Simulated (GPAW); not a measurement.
# Bands of GeS along high-symmetry lines

A single layer of GeS with a rectangular cell, 2.7 Å from its lowest to its highest nuclei, a = 3.646 Å and b = 4.299 Å in the plane. The plot shows bands taken from a PBE calculation by GPAW (a plane-wave cutoff of 450 eV). Dots are the computed points. Zero is the top of the valence band.

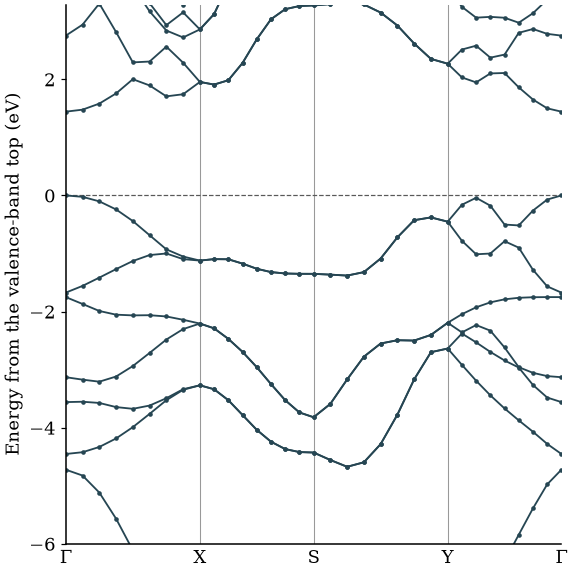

**Where on the path is the highest filled state?** At Γ.

**Where does the lowest empty state lie?** At Γ.

**Is the gap on this path direct, and how large is it?** Direct, 1.44 eV.

Gaps from PBE tend to fall short of measured ones, often by a third or more. The run leaves out spin–orbit coupling, which splits some of these bands by up to a few tenths of an eV.

Wall times in the study that this comes from, which may hold more runs than are used here (GPAW, PBE, GeS, 4 atoms, cutoff 450 eV), all on 8 MPI ranks of AMD EPYC 7R43 (Zen 3), shared host:

| run | k-mesh | wall time |
| --- | --- | --- |
| SCF | 10×8×1 | 17 s |
| bands | – | 17 s |

Each time is that of one step. Some steps read the files of earlier runs, which need not all be listed here.
